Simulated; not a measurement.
Single-point calculation of Al

The run: single-point calculation of Al (C2/m, 4 atoms in the cell). Method and program: DFT PBE, scalar-relativistic, plane waves, PAW, no spin polarisation.

The structure derives from an entry of the Crystallography Open Database. It belongs to a series of runs on one base structure; here: band edges of the strained film's bulk.

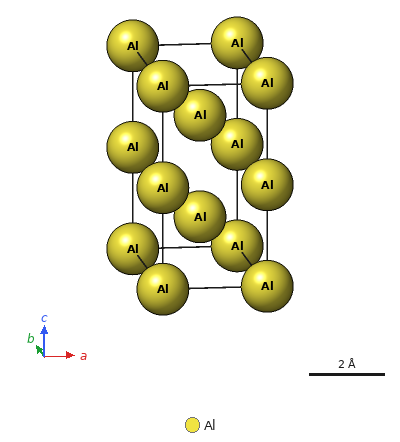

Figure 1. The structure (spheres-only view of the reduced cell, seen slightly off an axis).

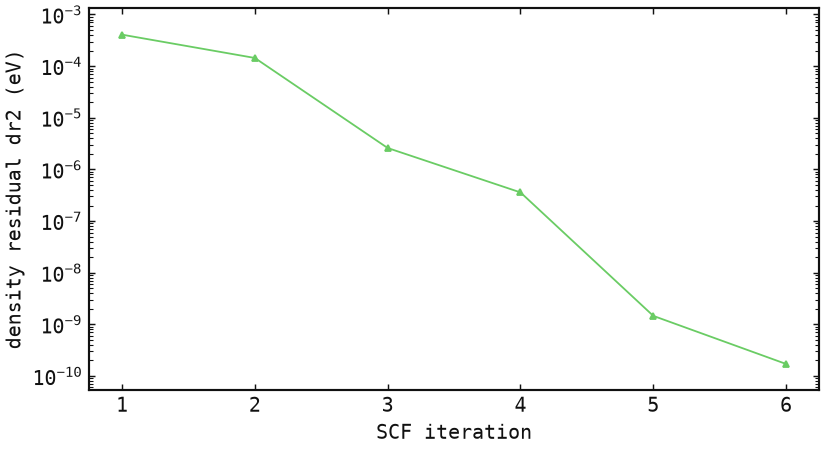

Figure 2. Convergence of the self-consistent field: density residual dr2 against the SCF iteration. The residual falls at every step.

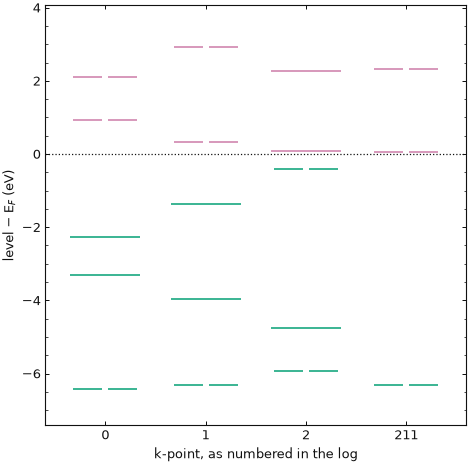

Figure 3. Kohn–Sham levels near the Fermi level (dotted) at the few k-points that the log prints; levels within 0.02 eV of each other stand side by side. The system is metallic on the full mesh.

The input that produced these results follows, with the program's output.

### Input file
```yaml
crystal:
  lattice:
    - [5.2927942633, 0.0, 0.0596570326]
    - [0.0, 5.6802178802, 0.0]
    - [-1.7389213829, 0.0, 2.239615268]
  atoms:
    - { symbol: Al, position: [0.0, 0.5, 0.0] }
    - { symbol: Al, position: [0.5, 0.75, 0.0] }
    - { symbol: Al, position: [0.0, 0.0, 0.0] }
    - { symbol: Al, position: [0.5, 0.25, 0.0] }
basis:
  ecutwfc: 420
kpoints:
  mp_grid: { grid: [7, 6, 15] }
hamiltonian:
  xc: pbe
scf:
  occupations: { method: gaussian, width: 0.1 }
output:
  forces: true
  stress: true
  eigenvalues: true
```

Launch command:
```bash
dft run input.yaml --threads 4 --pin off --max-ram 10240MiB --backend cpu --events-out ev --progress --plain --runs-dir out
```

### The program's output
```
Engine: dft, x86_64-unknown-linux-gnu
Pseudopotentials: kind: paw
Pseudopotential: Al, paw, valence charge 3, recommended cutoff 420 eV (normal), Al.paw
Functional definition: PBE
  parameter kappa = 0.804
  parameter beta = 0.06672455060314922
  exchange = pbe_x(kappa = kappa, mu = beta*pi^2/3)
  correlation = pbe_c(beta = beta)
Crystal: 4 atoms, lattice volume = 67.922 Å³
Basis set: ecut = 420 eV, 1325 PW (Γ), exchange–correlation on 72×80×40 points (8 copies of the dense FFT grid, shifted against one another)
Bands: 10, of which v1, the nominal top of the filled ones, is band 6 counted from 1 (5 counted from 0)
Symmetry: 16 space group operations
Space group: C2/m (ITA 12), of the structure as read, at distance tolerance 4.1e-5 Å
k-points: 212 of 630
Non-local potential: Al, projectors of the file, l = 0: 2, l = 1: 2, l = 2: 1
PAW form: soft (Blöchl's): semilocal exchange-correlation on the pseudo side does not see the compensation charge
PAW one-centre angular grid: Al, 110 points (default); XC on 64 Gauss nodes
Initial density: superposition of atomic densities (neutral atoms: chi_scale 0, normalization atom), corrected by the library's trained network
Initial wavefunctions: pseudopotential atomic-orbital guess
Functional: x = pbe(κ = 0.804, μ = 0.2195149727645171), c = pbe(β = 0.06672455060314922)
SCF iter   1: F=—  HF=-2149.956844 eV  |F-HF|=—  |Δ(HF+E_count)|=         —  Δρ=8.15e-4  dr2=4.07e-4  ethr=1.77e-3  ⟨swp⟩=6.4  Hψ=16841  notcnv=0
preconditioner: auto → none  [metal: Δε(μ)=0.009 eV  Ē_g=6.881 eV  σ=0.100 eV  W_gap=0.05  n_scr=8 (ndim 8)  ℏωp=15.6 eV  f_vac=0.000  D(μ)=1.13/eV (n_scr^D=4)  sad-step TF]
SCF iter   2: F=—  HF=-2149.957018 eV  |F-HF|=—  |Δ(HF+E_count)|=   1.74e-4  Δρ=4.77e-4  dr2=1.44e-4  ethr=3.39e-6  ⟨swp⟩=1.8  Hψ=4238  notcnv=0
SCF iter   3: F=—  HF=-2149.957026 eV  |F-HF|=—  |Δ(HF+E_count)|=   7.47e-6  Δρ=6.02e-5  dr2=2.60e-6  ethr=1.20e-6  ⟨swp⟩=1.3  Hψ=2315  notcnv=0
SCF iter   4: F=—  HF=-2149.957092 eV  |F-HF|=—  |Δ(HF+E_count)|=   6.62e-5  Δρ=2.33e-5  dr2=3.59e-7  ethr=2.17e-8  ⟨swp⟩=1.8  Hψ=2990  notcnv=0
iter 5 did not close the SCF: its close was put off for the readings that it lacked (scf_convergence_deferred on its scf_iter line)
SCF iter   5: F=-2149.957092 eV  HF=-2149.957092 eV  |F-HF|=4.27e-11  |Δ(HF+E_count)|=   3.17e-8  Δρ=1.53e-6  dr2=1.46e-9  ethr=2.99e-9  ⟨swp⟩=1.0  Hψ=2087  notcnv=0
SCF iter   6: F=-2149.957092 eV  HF=-2149.957092 eV  |F-HF|=1.50e-11  |Δ(HF+E_count)|=  3.91e-11  Δρ=5.07e-7  dr2=1.71e-10  ethr=1.22e-11  ⟨swp⟩=1.4  Hψ=6903  notcnv=0
SCF 1 converged in 6 iterations: F = -2149.957092 eV  dr2 = 1.71e-10
  greatest PAW one-centre occupation: 0.448 electrons in one spin orbital (limit 2), on the Al atom at site 3 (counted from 0), in its partial waves of l = 0
SCF converged after 6 iterations
Free energy (F): -2149.957092 eV
Harris-Foulkes:  -2149.957092 eV  (|F-HF|=1.50e-11)
Internal energy: -2149.951427 eV  (E = F + TS)
E sigma→0 (E₀):  -2149.954260 eV
Entropy (-TS):   -0.005665 eV (-1.416 meV/atom)
Fermi energy:    7.652655 eV
--- Per-component energies (eV) ---
  E_band       = 39.558863
  E_kinetic    = 89.479308
  E_local      = 37.353658  (includes V_loc(G=0)·N_el)
  E_nonlocal   = 41.231403
  E_hartree    = 0.462961
  E_xc         = -158.223130
  E_vxc        = -114.900214  (∫ρ·V_xc dr)
  E_paw        = -1869.215502  (= ΣΔE_a)
  E_vpaw       = -14.531214  (= ΣTr[D̂ρ^β])
  E_aug_tail   = -0.000008  (compensation charges beyond the density's cutoff)
  E_ewald      = -291.040116
  E_smearing   = -0.005665  (= −TS)
  E_closure    = 0.000000  (closes the sum)
  Σ components = -2149.957092   (vs F -2149.957092, Δ=0.00e0)
--- Forces (eV/Å), atoms counted from 1 ---
  atom   1  Al     0.00000000     0.00000000     0.00000000
  atom   2  Al    -0.00000000     0.00000000    -0.00000000
  atom   3  Al     0.00000000     0.00000000     0.00000000
  atom   4  Al    -0.00000000     0.00000000    -0.00000000
  max |Σ_I F_I| component: 1.22e-26 eV/Å
--- Stress (GPa, compression-positive) ---
       -4.501645       0.000000      -0.014690
        0.000000      -0.098461      -0.000000
       -0.014690      -0.000000       0.025569
  P = ⅓ Tr σ = -1.5248 GPa (-15.248 kbar)
--- Band table (eV; the first three rows and the last of 212) ---
  k-point 0: bands = ["-3.2861", "1.2277", "1.2277", "4.3438", "5.3814", "8.5764", "8.5764", "9.7696", "9.7696", "13.2793"]
  k-point 1: bands = ["-3.1572", "1.3522", "1.3522", "3.6785", "6.2805", "7.9814", "7.9814", "10.5877", "10.5877", "11.7698"]
  k-point 2: bands = ["-2.7715", "1.7247", "1.7247", "2.8952", "7.2355", "7.2355", "7.7445", "9.9245", "11.9787", "11.9787"]
  k-point 211: bands = ["-1.0367", "-1.0367", "1.3450", "1.3450", "7.7181", "7.7181", "9.9630", "9.9630", "12.5065", "12.5065"]
```

### Key numbers

- outcome: converged
- space group (tolerance 0.01 Å): C2/m (12)
- electrons treated: 12
- free energy: −2149.9571 eV
- Fermi energy: 7.653 eV
- gap on the k-point mesh: none (metallic)
- pressure: −1.52 GPa
- largest force (length of the vector): under 0.001 eV/Å
- hardware: 4 threads of Intel Xeon @ 2.90GHz (Ice Lake), 32 GiB of memory available, shared host
- wall time: 1.8 s (CPU time 6.3 s)
- peak memory: 0.49 GiB
